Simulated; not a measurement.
## Single-point calculation of C2H6BLi

- system: C2H6BLi
- method: RKS B3LYP-D4/def2-TZVPP

The geometry comes from this level: PBE0-D4/def2-TZVP.

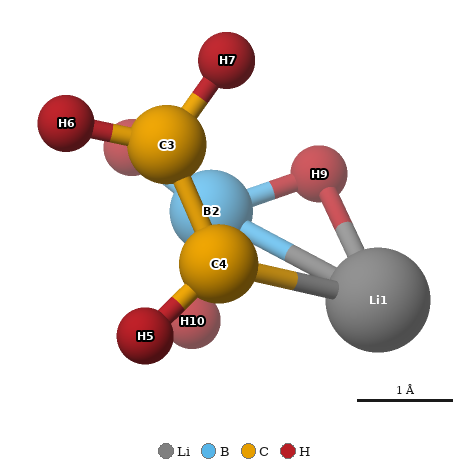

*The structure as given in the input (ball-and-stick view, seen at a tilt; atoms are numbered from 1 in the order of the input). Sticks mark near contacts.*

Bond lengths as drawn: B–H 1.21 to 1.24 Å, B–Li 2.15 Å, C–C 1.37 Å, C–H 1.09 to 1.10 Å, C–Li 1.97 Å and H–Li 1.83 Å.

## Input
```yaml
crystal:
  periodic: [false, false, false]
  atoms:
    - {symbol: Li, position_ang: [-1.991549, 0.369114, -0.293904]}
    - {symbol: B, position_ang: [-0.239654, -0.813748, 0.072986]}
    - {symbol: C, position_ang: [0.784762, 0.694003, 0.431755]}
    - {symbol: C, position_ang: [-0.121456, 0.916900, -0.576494]}
    - {symbol: H, position_ang: [0.361377, 0.888474, -1.559618]}
    - {symbol: H, position_ang: [1.859020, 0.578400, 0.277865]}
    - {symbol: H, position_ang: [0.499915, 0.792888, 1.477985]}
    - {symbol: H, position_ang: [0.634111, -1.544195, 0.477057]}
    - {symbol: H, position_ang: [-1.203918, -0.833198, 0.845903]}
    - {symbol: H, position_ang: [-0.523938, -1.207091, -1.042762]}
basis:
  gaussian: {orbitals: def2-TZVPP}
hamiltonian: {xc: {name: B3LYP}, dispersion: d4}
```

Launched with:
```bash
dft run in.yaml --threads 2 --pin off --events-out ev --progress --plain --max-ram 4352MiB
```

## The program's output
```
Functional definition: B3LYP
  name "B3LYP"
  cite "Stephens, Devlin, Chabalowski & Frisch, J. Phys. Chem. 98, 11623 (1994) doi:10.1021/j100096a001"
  cite "Becke, Phys. Rev. A 38, 3098 (1988) doi:10.1103/PhysRevA.38.3098"
  cite "Lee, Yang & Parr, Phys. Rev. B 37, 785 (1988) doi:10.1103/PhysRevB.37.785"
  cite "Vosko, Wilk & Nusair, Can. J. Phys. 58, 1200 (1980) doi:10.1139/p80-159"
  parameter a0 = 0.2
  parameter ax = 0.72
  parameter ac = 0.81
  exchange = (1 - a0 - ax)*slater_x + ax*b88_x + a0*exact_x
  correlation = (1 - ac)*vwn_rpa_c + ac*lyp_c
1028 factors; their error is unknown
mean field evaluation 1: about -3043.0380 eV, gradient 6.0e1 eV
mean field evaluation 2: about -3017.9000 eV, gradient 1.0e2 eV
mean field evaluation 4: about -3052.5883 eV, gradient 1.1e1 eV
mean field evaluation 8: about -3052.8994 eV, gradient 1.4e-1 eV
mean field evaluation 16: about -3052.8901 eV, gradient 3.8e-5 eV
mean field -3052.89005814 eV, -112.1916403135 hartree, gradient 3.8e-5 eV, S^2 0.000000; 0 other end points of the search recorded, 0 dependent functions left out
reference -3052.89034608 eV, -112.1916508951 hartree; 13, 13 occupied and 183, 183 virtual orbitals, 1028 factors
Total energy: -3053.15205720 eV, -112.2012686011 hartree
```

## Summary

| quantity | value |
| --- | --- |
| outcome | converged |
| total energy | −3053.1521 eV |
| mean-field energy | −3052.8903 eV |
| dispersion energy | −0.2617 eV |
| SCF solution under orbital rotations | stable |
| hardware | 2 threads of Arm Neoverse V1, 23 GiB of memory available, shared host |
| wall time | 3 s (CPU time 5.8 s) |
| peak memory | 0.28 GiB |
